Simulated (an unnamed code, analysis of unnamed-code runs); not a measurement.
# How often does Mg try the jump in MgF2 (P4_2/mnm)?

Aim: the prefactor of a hop in MgF2 (P4_2/mnm) (V_Mg hop (3.6 Å), charge −2) from the modes of the moving atom at the start and at the top of a path found beforehand. Model: a cell of 72 host atoms with 1 Mg taken out.

Method: plane-wave PAW DFT, PBEsol; finite-difference force constants of the moving atom alone; PAW set soft_1, in the unnamed code.

### 1. Starting point

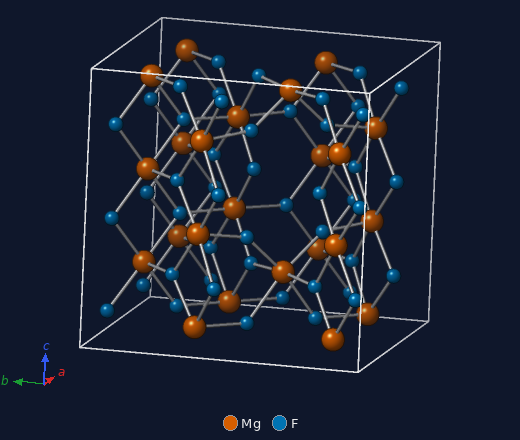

The starting structure, seen from a free direction (magnesium orange, fluorine blue).

The cell holds 71 atoms: 23 Mg and 48 F. Its edges and angles: a = 9.279 Å, b = 9.279 Å, c = 9.191 Å, α = 90.0°, β = 90.0°, γ = 90.0°. It derives from MgF2 (space group P4_2/mnm). Nearest the centre at fractional (0.625, 0.625, 0.583): F70 at 0.88 Å, Mg61 at 1.74 Å, F65 at 2.36 Å, F48 at 2.39 Å, F28 at 2.39 Å, F64 at 2.70 Å, F66 at 2.70 Å, Mg67 at 2.76 Å. The cell carries charge −2.

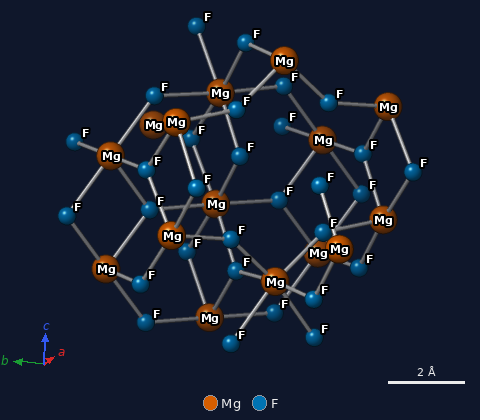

The atoms within 5 Å of the centre.

The cell's shortest repeat is 9.2 Å.

### 2. Vibrations of the moving atom at the start point

Harmonic transition-state theory takes the prefactor from the modes at the minimum and at the top. Only the moving atom is displaced, by 0.02 Å, which takes six displaced runs and a reference; the host's atoms are held.

File qm2.start.modes/input.yaml:

```yaml
crystal:
  lattice:
    - [9.27873723, 0.0, 0.0]
    - [0.0, 9.27873723, 0.0]
    - [0.0, 0.0, 9.19092355]
  atoms:
    - { symbol: Mg, position: [0.2498519, 0.24988437, 0.16679638] }
    - { symbol: Mg, position: [-0.00011731, -4.079e-05, -0.00022617] }
    - { symbol: F, position: [0.34605785, 0.34621291, 0.00327819] }
    - { symbol: F, position: [0.4039653, 0.10042184, 0.16677272] }
    - { symbol: F, position: [0.15176311, 0.1518092, -0.00082285] }
    - { symbol: F, position: [0.10034816, 0.40397523, 0.16678607] }
    - { symbol: Mg, position: [0.25501626, 0.25507694, 0.50288476] }
    - { symbol: Mg, position: [-0.00013378, -7.132e-05, 0.33378656] }
    - { symbol: F, position: [0.34607983, 0.3461722, 0.33034052] }
    - { symbol: F, position: [0.40259362, 0.097453, 0.4986245] }
    - { symbol: F, position: [0.15175948, 0.15178299, 0.3343873] }
    - { symbol: F, position: [0.09738534, 0.40263291, 0.49866791] }
    - { symbol: Mg, position: [0.25507655, 0.25513593, 0.83069562] }
    - { symbol: Mg, position: [-9.426e-05, -5.941e-05, 0.66677885] }
    - { symbol: F, position: [0.34146335, 0.34141672, 0.66676336] }
    - { symbol: F, position: [0.40261141, 0.09747731, 0.83494418] }
    - { symbol: F, position: [0.14892763, 0.14893381, 0.66679392] }
    - { symbol: F, position: [0.09740701, 0.40265814, 0.83487727] }
    - { symbol: Mg, position: [0.25156585, 0.74824729, 0.16677298] }
    - { symbol: Mg, position: [-0.00010804, 0.49991486, 0.00035674] }
    - { symbol: F, position: [0.3417866, 0.85718342, 0.00350828] }
    - { symbol: F, position: [0.40159345, 0.59824482, 0.16677141] }
    - { symbol: F, position: [0.14262469, 0.65801394, 0.00352148] }
    - { symbol: F, position: [0.09704613, 0.9027715, 0.16677388] }
    - { symbol: Mg, position: [0.25024157, 0.74959364, 0.49993171] }
    - { symbol: Mg, position: [-0.00010248, 0.4999239, 0.33319579] }
    - { symbol: F, position: [0.34177971, 0.85720352, 0.33002633] }
    - { symbol: F, position: [0.39115609, 0.60867271, 0.47564769] }
    - { symbol: F, position: [0.14263271, 0.65801345, 0.33002399] }
    - { symbol: F, position: [0.09770328, 0.90208153, 0.49943155] }
    - { symbol: Mg, position: [0.2502103, 0.74957404, 0.83360882] }
    - { symbol: Mg, position: [-0.00016375, 0.49996108, 0.66677157] }
    - { symbol: F, position: [0.34352567, 0.85418602, 0.66679086] }
    - { symbol: F, position: [0.39113559, 0.6086549, 0.8578776] }
    - { symbol: F, position: [0.14562, 0.65626614, 0.66675316] }
    - { symbol: F, position: [0.0976997, 0.90208046, 0.83413376] }
    - { symbol: Mg, position: [0.74818121, 0.25162488, 0.16675541] }
    - { symbol: Mg, position: [0.49989267, -9.242e-05, 0.00035886] }
    - { symbol: F, position: [0.85713531, 0.34184559, 0.00349454] }
    - { symbol: F, position: [0.9027432, 0.09713335, 0.16678505] }
    - { symbol: F, position: [0.65802451, 0.14259397, 0.0035292] }
    - { symbol: F, position: [0.59815959, 0.40162319, 0.16679733] }
    - { symbol: Mg, position: [0.7495486, 0.25027991, 0.49992157] }
    - { symbol: Mg, position: [0.49989372, -8.008e-05, 0.33320148] }
    - { symbol: F, position: [0.85714533, 0.34183981, 0.33001325] }
    - { symbol: F, position: [0.90206681, 0.09778589, 0.49944989] }
    - { symbol: F, position: [0.65799742, 0.14264484, 0.33002624] }
    - { symbol: F, position: [0.608631, 0.39119855, 0.47562949] }
    - { symbol: Mg, position: [0.74951828, 0.25026357, 0.83358787] }
    - { symbol: Mg, position: [0.49983673, -2.483e-05, 0.66677906] }
    - { symbol: F, position: [0.85408788, 0.3436285, 0.66678472] }
    - { symbol: F, position: [0.9020629, 0.09778368, 0.83410542] }
    - { symbol: F, position: [0.65622288, 0.14567057, 0.66674292] }
    - { symbol: F, position: [0.60850974, 0.3910557, 0.85801019] }
    - { symbol: Mg, position: [0.74991151, 0.74994762, 0.1667748] }
    - { symbol: Mg, position: [0.49987169, 0.49996655, -0.00756431] }
    - { symbol: F, position: [0.8479899, 0.8480896, -0.0008085] }
    - { symbol: F, position: [0.89940105, 0.59587254, 0.16677369] }
    - { symbol: F, position: [0.65366258, 0.65369774, 0.00320274] }
    - { symbol: F, position: [0.59580285, 0.89941135, 0.16678435] }
    - { symbol: Mg, position: [0.74471267, 0.74477298, 0.50287465] }
    - { symbol: Mg, position: [0.49987299, 0.4999243, 0.34113436] }
    - { symbol: F, position: [0.84798623, 0.84807741, 0.33437906] }
    - { symbol: F, position: [0.9023584, 0.59722168, 0.49861177] }
    - { symbol: F, position: [0.65364378, 0.65369907, 0.33032004] }
    - { symbol: F, position: [0.59712716, 0.90237842, 0.49867345] }
    - { symbol: Mg, position: [0.74475838, 0.74482499, 0.83066324] }
    - { symbol: F, position: [0.85085703, 0.85095171, 0.6667593] }
    - { symbol: F, position: [0.90237493, 0.59723706, 0.83492981] }
    - { symbol: F, position: [0.65846914, 0.65830883, 0.66679162] }
    - { symbol: F, position: [0.59713095, 0.90238627, 0.8348762] }
  symmetry: { detect: false }
total_charge: -2
basis:
  ecutwfc: 420
  xc_grid: 2
hamiltonian:
  xc: pbesol
  pseudopotentials: { kind: paw, paw: { folder: soft_1 }, xc_functional: pbe }
kpoints:
  mp_grid: { grid: [1, 1, 1], shift: [0.25, 0.25, 0.25] }
scf:
  occupations: { method: fixed }
  max_iter: 150
phonons:
  supercell: [1, 1, 1]
  displaced_sites: [60]
  amplitude: 0.02
```

Command:

```console
dft run input.yaml --threads 4 --pin off --max-ram 8478MiB --backend cpu --events-out ev --progress --plain --runs-dir out
```

Numbers of over 12 decimals in the logs are rounded to 6 here.

The log of the run:

```text
[... repeated set-up lines and file paths are left out, and long positions are rounded to six places ...]
Engine: dft, aarch64-unknown-linux-gnu
Pseudopotentials: kind: paw
Pseudopotential: Mg, paw, valence charge 10, recommended cutoff 420 eV (normal), soft_1/Mg.paw
Pseudopotential: F, paw, valence charge 7, recommended cutoff 420 eV (normal), soft_1/F.paw
Functional definition: PBEsol
  exchange = pbesol_x
  correlation = pbesol_c
Crystal: 71 atoms, lattice volume = 791.292 Å³
Basis set: ecut = 420 eV, 15483 PW (Γ), exchange–correlation on 128×128×128 points (8 copies of the dense FFT grid, shifted against one another)
Bands: 355, of which v1, the nominal top of the filled ones, is band 284 counted from 1 (283 counted from 0)
Symmetry: 1 space group operations
k-points: 1
Non-local potential: Mg, projectors of the file, l = 0: 3, l = 1: 2, l = 2: 1
Non-local potential: F, projectors of the file, l = 0: 2, l = 1: 2, l = 2: 1
PAW form: soft (Blöchl's): semilocal exchange-correlation on the pseudo side does not see the compensation charge
PAW frozen core: Mg, regenerated for the run's functional, and the local potential with it (the file was generated under x = pbe(κ = 0.804, μ = 0.219515), c = pbe(β = 0.066725))
PAW frozen core: F, regenerated for the run's functional, and the local potential with it (the file was generated under x = pbe(κ = 0.804, μ = 0.219515), c = pbe(β = 0.066725))
PAW one-centre angular grid: Mg, 110 points (default); XC on 64 Gauss nodes
PAW one-centre angular grid: F, 110 points (default); XC on 64 Gauss nodes
Initial density: superposition of atomic densities (chi_scale 0.1, normalization cell, long waves kept (reshape's long-wave potential 0.33 eV rms))
Initial wavefunctions: pseudopotential atomic-orbital guess
Functional: x = pbesol(κ = 0.804, μ = 0.123457), c = pbesol(β = 0.046)
SCF iter   1: F=—  HF=-82524.204811 eV  |F-HF|=—  |Δ(HF+E_count)|=         —  Δρ=1.13e-1  dr2=6.76e1  ethr=3.10e-3  ⟨swp⟩=5.0  Hψ=1276  notcnv=0  defer=68
preconditioner: auto → Resta (q_TF=auto, 2.582 Å⁻¹)  ε∞=3.0  [insulator: Δε(μ)=5.813 eV  Ē_g=18.369 eV  n_scr=250 (ndim 8)  ℏωp=25.9 eV  f_vac=0.018  ε∞_Penn≈3.0]
SCF iter   2: F=—  HF=-82504.019398 eV  |F-HF|=—  |Δ(HF+E_count)|=    2.02e1  Δρ=4.44e-2  dr2=1.36e1  ethr=3.10e-3  ⟨swp⟩=3.0  Hψ=676  notcnv=0  defer=68
SCF iter   3: F=—  HF=-82501.674516 eV  |F-HF|=—  |Δ(HF+E_count)|=    2.34e0  Δρ=1.77e-2  dr2=2.75e0  ethr=2.39e-3  ⟨swp⟩=2.0  Hψ=552  notcnv=0  defer=67
SCF iter   4: F=—  HF=-82501.071862 eV  |F-HF|=—  |Δ(HF+E_count)|=   6.03e-1  Δρ=3.64e-3  dr2=1.31e-1  ethr=4.84e-4  ⟨swp⟩=3.0  Hψ=576  notcnv=0  defer=68
SCF iter   5: F=—  HF=-82501.078684 eV  |F-HF|=—  |Δ(HF+E_count)|=   6.82e-3  Δρ=1.27e-3  dr2=8.54e-3  ethr=2.31e-5  ⟨swp⟩=2.0  Hψ=420  notcnv=0  defer=69
SCF iter   6: F=—  HF=-82501.087550 eV  |F-HF|=—  |Δ(HF+E_count)|=   8.87e-3  Δρ=6.90e-4  dr2=2.07e-3  ethr=1.50e-6  ⟨swp⟩=2.0  Hψ=609  notcnv=0  defer=69
SCF iter   7: F=—  HF=-82501.087194 eV  |F-HF|=—  |Δ(HF+E_count)|=   3.56e-4  Δρ=1.37e-4  dr2=9.32e-5  ethr=3.65e-7  ⟨swp⟩=2.0  Hψ=478  notcnv=0  defer=67
SCF iter   8: F=—  HF=-82501.086949 eV  |F-HF|=—  |Δ(HF+E_count)|=   2.45e-4  Δρ=2.85e-5  dr2=3.93e-6  ethr=1.64e-8  ⟨swp⟩=2.0  Hψ=551  notcnv=0  defer=67
SCF iter   9: F=—  HF=-82501.088784 eV  |F-HF|=—  |Δ(HF+E_count)|=   1.84e-3  Δρ=1.30e-5  dr2=8.08e-7  ethr=6.92e-10  ⟨swp⟩=2.0  Hψ=551  notcnv=0  defer=67
SCF iter  10: F=—  HF=-82501.088785 eV  |F-HF|=—  |Δ(HF+E_count)|=   3.06e-7  Δρ=5.60e-6  dr2=1.48e-7  ethr=1.42e-10  ⟨swp⟩=2.0  Hψ=480  notcnv=0  defer=67
[...]
SCF 1 converged in 13 iterations: F = -82501.088785 eV  dr2 = 1.09e-10
  greatest PAW one-centre occupation: 1.000 electrons in one spin orbital (limit 2), on the Mg atom at site 55 (counted from 0), in its partial waves of l = 0
Initial density: handed on by an earlier stage of this run
Initial wavefunctions: those handed on with the density
[...]
SCF 2 converged in 8 iterations: F = -82501.086818 eV  dr2 = 9.99e-11
[...]
SCF 3 converged in 6 iterations: F = -82501.086799 eV  dr2 = 6.91e-11
[...]
SCF 4 converged in 8 iterations: F = -82501.086808 eV  dr2 = 1.00e-10
[...]
SCF 5 converged in 6 iterations: F = -82501.086807 eV  dr2 = 6.58e-11
[...]
SCF iter   8: F=—  HF=-82501.085497 eV  |F-HF|=—  |Δ(HF+E_count)|=   1.25e-9  Δρ=1.22e-7  dr2=1.28e-10  ethr=1.00e-12  ⟨swp⟩=2.0  Hψ=548  notcnv=0  defer=54
SCF iter   9: F=-82501.085497 eV  HF=-82501.085497 eV  |F-HF|=2.91e-11  |Δ(HF+E_count)|=  8.73e-11  Δρ=5.61e-8  dr2=1.81e-11  ethr=1.00e-12  ⟨swp⟩=4.0  Hψ=1003  notcnv=0
SCF 6 converged in 9 iterations: F = -82501.085497 eV  dr2 = 1.81e-11
iter 1 solved again at ethr=1.58e-9 eV; its pass at ethr=3.10e-3 eV (dr2=8.96e-6 eV) is discarded
SCF iter   1: F=—  HF=-82501.086104 eV  |F-HF|=—  |Δ(HF+E_count)|=         —  Δρ=9.06e-5  dr2=1.18e-5  ethr=1.58e-9  ⟨swp⟩=3.0  Hψ=1196  notcnv=0  defer=60
SCF iter   2: F=—  HF=-82501.085713 eV  |F-HF|=—  |Δ(HF+E_count)|=   3.91e-4  Δρ=4.66e-5  dr2=3.14e-6  ethr=1.58e-9  ⟨swp⟩=2.0  Hψ=559  notcnv=0  defer=60
SCF iter   3: F=—  HF=-82501.085717 eV  |F-HF|=—  |Δ(HF+E_count)|=   4.15e-6  Δρ=1.00e-5  dr2=4.11e-7  ethr=5.52e-10  ⟨swp⟩=2.0  Hψ=559  notcnv=0  defer=60
SCF iter   4: F=—  HF=-82501.085717 eV  |F-HF|=—  |Δ(HF+E_count)|=   8.68e-8  Δρ=1.66e-6  dr2=8.71e-9  ethr=7.23e-11  ⟨swp⟩=3.0  Hψ=571  notcnv=0  defer=60
SCF iter   5: F=—  HF=-82501.085717 eV  |F-HF|=—  |Δ(HF+E_count)|=   4.03e-9  Δρ=5.02e-7  dr2=7.36e-10  ethr=1.53e-12  ⟨swp⟩=3.0  Hψ=560  notcnv=0  defer=60
SCF iter   6: F=—  HF=-82501.085717 eV  |F-HF|=—  |Δ(HF+E_count)|=  6.11e-10  Δρ=1.77e-7  dr2=1.30e-10  ethr=1.00e-12  ⟨swp⟩=5.0  Hψ=1210  notcnv=0
SCF iter   7: F=-82501.085717 eV  HF=-82501.085717 eV  |F-HF|=1.46e-11  |Δ(HF+E_count)|=    0.00e0  Δρ=5.03e-8  dr2=1.17e-11  ethr=1.00e-12  ⟨swp⟩=4.0  Hψ=1083  notcnv=0
SCF 7 converged in 7 iterations: F = -82501.085717 eV  dr2 = 1.17e-11
SCF converged after 13 iterations
Free energy (F): -82501.088785 eV
Harris-Foulkes:  -82501.088785 eV  (|F-HF|=2.91e-11)
Internal energy: -82501.088785 eV  (E = F + TS)
E sigma→0 (E₀):  -82501.088785 eV
Fermi energy:    2.630352 eV
--- Per-component energies (eV) ---
  E_band       = -9699.304047
  E_kinetic    = 11198.815060
  E_local      = -66229.975709  (includes V_loc(G=0)·N_el)
  E_nonlocal   = 8697.866027
  E_hartree    = 23324.637954
  E_xc         = -4296.491520
  E_vxc        = -5549.617519  (∫ρ·V_xc dr)
  E_paw        = -16184.376076  (= ΣΔE_a)
  E_vpaw       = -4465.698593  (= ΣTr[D̂ρ^β])
  E_aug_tail   = 0.030398  (compensation charges beyond the density's cutoff)
  E_ewald      = -39014.986000
  E_core_change = 3.391081  (= ΣΔE_core)
  E_smearing   = -0.000000  (= −TS)
  E_closure    = -0.000000  (closes the sum)
  E_deformation_potential = -25.050840  (in the stress; not in F)
  Σ components = -82501.088785   (vs F -82501.088785, Δ=0.00e0)
--- Forces (eV/Å), atoms counted from 1 ---
  atom   1  Mg    -0.00007396     0.00075101    -0.00041011
  atom   2  Mg    -0.00014787    -0.00040708    -0.00082853
  [... 25 atoms left out ...]
  atom  28  F     -0.00071863     0.00118936     0.00142749
  [... 19 atoms left out ...]
  atom  48  F      0.00073319    -0.00132826     0.00140034
  [... 12 atoms left out ...]
  atom  61  Mg     0.00080849     0.00034841    -0.00484881
  atom  62  Mg     0.00009956     0.00008621     0.00501022
  [... 1 atom left out ...]
  atom  64  F      0.00046683    -0.00034947    -0.00141750
  atom  65  F      0.00027399     0.00014066    -0.00090620
  atom  66  F     -0.00054294     0.00035816    -0.00176887
  atom  67  Mg    -0.00012003    -0.00087600     0.00544878
  atom  68  F     -0.00090017    -0.00122503     0.00033645
  [... 1 atom left out ...]
  atom  70  F     -0.00215187    -0.00019578     0.00019913
  [... 1 atom left out ...]
  max |Σ_I F_I| component: 2.16e-6 eV/Å
--- Band table (eV) ---
  k-point 0: bands = ["-68.8776", "-68.8765", "-68.8286", "-68.8282", [... 347 left out ...] "17.5391", "17.6043", "17.6136", "17.6295"]
--- Phonons: 6 displaced members + reference (amplitude 0.02 Å, Σ member SCF iterations 44) ---
  symmetry images taken by strict's conditions (phonons.symmetry_images: auto; settled by no image being taken that strict refuses)
  force constants formed among 1 of 71 sites (Mg 60); the other 70 at rest. The modes move the named sites alone.
  the frequencies, the zero-point energy and the sums are of the block with the acoustic sum rule laid on its rows. Row sums over every site: 1.3e-4 eV/Å² at the most
  transpose residual: 1.1e-3 eV/Å²
  largest component of a force at the reference: 4.8e-3 eV/Å on a named site, 5.4e-3 eV/Å on a site at rest
  frequencies among the named sites at Γ of the cell (cm⁻¹): 313.38 343.34 427.65
  unstable modes among the named sites: 0
  frequencies as built, with no sum rule (cm⁻¹): 313.38 343.34 427.66
  zero-point energy: 0.067223 eV/cell   skipped modes (ω ≤ 0): 0
  not written: the harmonic force-constant file, the file of eigenvectors (these modes' are written with the force constants), the density of states and the dispersion, which are of every site
```

The job ended after 1.8 min (4 threads of Arm Neoverse V1, shared host; peak memory 1.6 GiB).

Read from the output:

```yaml
free_energy: -82501.0888 eV
frequencies_of_moving_atom: 313.4, 343.3, 427.7 cm⁻¹ (negative: imaginary)
```

The three modes are 313, 343 and 428 cm⁻¹: all real, a minimum for this atom with the others held.

(Part 1 of 2 ends here.)

[Logs are printed without paths, hosts, clocks, repeated set-up lines and the standing remarks that a program may print on its own settings, such as how far it seeks lower states.]

[Hosts, paths, dates, database ids (printed as entryN), source tags and the programs' standing remarks are cut or masked in the printed files.]
